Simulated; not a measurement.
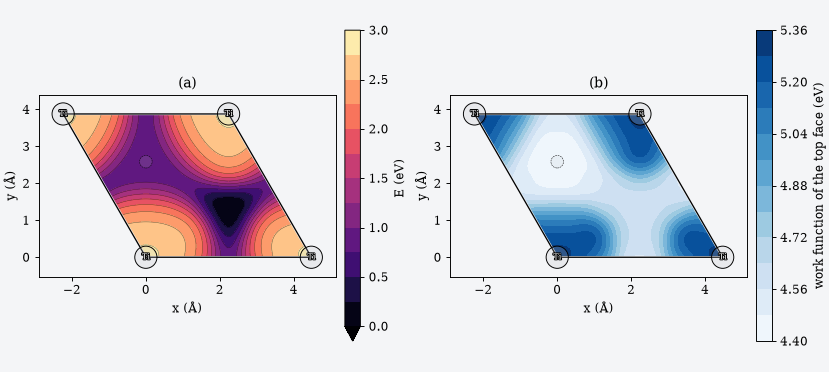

Au on a Ti(111) slab cut from the Im-3m phase, its upper half relaxed before the scan (6 atoms of substrate and one adsorbate in a 1 × 1 cell). Au is moved over the surface cell; relaxed at each place: the height of the adsorbate's atoms; substrate rigid; the origin of the map has the adsorbate above Ti6. Places are given modulo a cell vector. The map is drawn in real space over the plane of the surface. The scan uses a 9 × 9 grid; 19 points were computed and 62 follow by symmetry. Energies are in eV, from the lowest grid point. With one adsorbate in each 1 × 1 cell, its nearest image is 4.5 Å away, so neighbouring adsorbates interact. Level of theory: DFT LDA, scalar-relativistic, plane waves, PAW. Settings: cutoff 420 eV, k-mesh 6×6×1, gaussian smearing 0.1 eV, no spin polarisation.

Panel (a) is the energy; panel (b) is the computed work function of the top face, in eV.

The picture shows filled contours, labelled circles for the atoms of the top layer and small ones for the second layer, the outline of one cell of the plane. Between grid points the surface is interpolated.

How does the work function of the top face vary over the map, and what is it at the lowest grid point?

It runs from 4.45 eV at a threefold hollow over a second-layer Ti atom, (3/9, 6/9) of the cell vectors to 5.30 eV at the top site over a surface Ti atom, (0/9, 0/9) of the cell vectors. At the lowest grid point, a threefold hollow over a third-layer Ti atom, (6/9, 3/9) of the cell vectors, it is 4.59 eV.

```
second ↓, first →   0/9   1/9   2/9   3/9   4/9   5/9   6/9   7/9   8/9
              8/9  5.26  5.10  4.84  4.54  4.48  4.54  4.84  5.10  5.26
              7/9  5.12  4.84  4.53  4.45  4.45  4.53  4.84  5.12  5.24
              6/9  4.82  4.54  4.45  4.45  4.45  4.54  4.82  5.09  5.09
              5/9  4.56  4.48  4.45  4.45  4.48  4.56  4.70  4.81  4.70
              4/9  4.56  4.54  4.53  4.54  4.56  4.62  4.62  4.62  4.62
              3/9  4.82  4.84  4.84  4.82  4.70  4.62  4.59  4.62  4.70
              2/9  5.12  5.10  5.12  5.09  4.81  4.62  4.62  4.81  5.09
              1/9  5.26  5.26  5.24  5.09  4.70  4.62  4.70  5.09  5.24
              0/9  5.30  5.26  5.12  4.82  4.56  4.56  4.82  5.12  5.26
```

Run time: the run behind this (7 atoms in its input) took 40 min on one thread of Intel Xeon Platinum 8259CL (Skylake/Cascade Lake). Launch command: `dft run input.yaml --threads 1 --pin off --max-ram 3072MiB --backend cpu --events-out ev --progress --plain --runs-dir out`. The host was shared, so the time is rough. The program was a development build.
